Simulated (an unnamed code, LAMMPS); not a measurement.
## Amorphous 37HfO2-63TiO2 (mol %) (90 atoms): a reference run and its variants

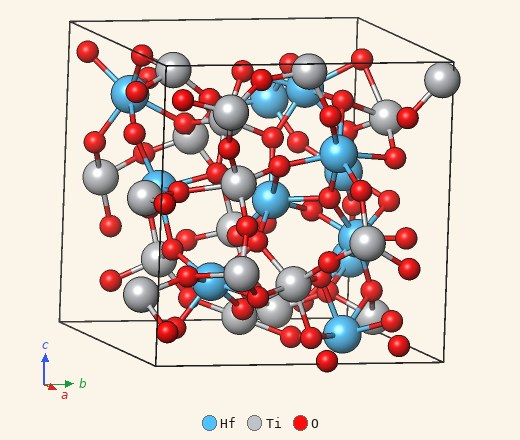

The cell (hafnium blue, titanium light grey, oxygen red). Bonds to atoms that aren't drawn are left out. Some periodic images of atoms are drawn too.

Density of this cell: 5.32 g/cm³. The cell holds 90 atoms: 11 Hf, 19 Ti and 60 O. Its edges and angles: a = 10.618 Å, b = 10.618 Å, c = 10.618 Å, α = 90.0°, β = 90.0°, γ = 90.0°. 90 atoms (11 Zr, 19 Ti, 60 O) placed at random at 4.16 g/cm³, melted at 5000 K for 10 ps at fixed volume with the Morse and Coulomb pair potential with partial charges (Pedone, Malavasi, Menziani, Cormack and Segre, J. Phys. Chem. B 110, 11780 (2006)). Quenched from 5000 K to 300 K at 200 K/ps and fixed volume, held 10 ps at zero pressure, then minimised at fixed cell. Then Zr was replaced by Hf and the cell scaled by 1.008 (the potential has no terms for the new elements, so the cell is a start for a DFT relaxation).

Geometry: as built.

Reference run: Kohn-Sham DFT, PBE, PAW (set soft_2), plane waves (unnamed code), cutoff 420 eV, Γ point, fixed occupations.

| Property | Result |
| --- | --- |
| r.m.s. force component | 0.6226 eV/Å |
| pressure | -2.556 GPa |
| gap (highest filled to lowest empty level) | 2.561 eV |
| SCF cycles | 13 |
| time | 47 s on 4 threads of Arm Neoverse V1, shared host |

Variants, in no order:
A. cutoff 200 eV
B. k-mesh 2×2×2
C. functional r2SCAN (500 eV)

Q: Order the variants from the smallest to the largest r.m.s. change of the forces.

B, C, A.

| variant | Δ force, r.m.s. (meV/Å) | share of r.m.s. force (%) |
| --- | --- | --- |
| B. k-mesh 2×2×2 | 13.0 | 2.09 |
| C. functional r2SCAN (500 eV) | 55.4 | 8.90 |
| A. cutoff 200 eV | 786 | 126 |

[Hosts, paths, dates, database ids (printed as entryN), source tags and the programs' standing remarks are cut or masked in the printed files.]
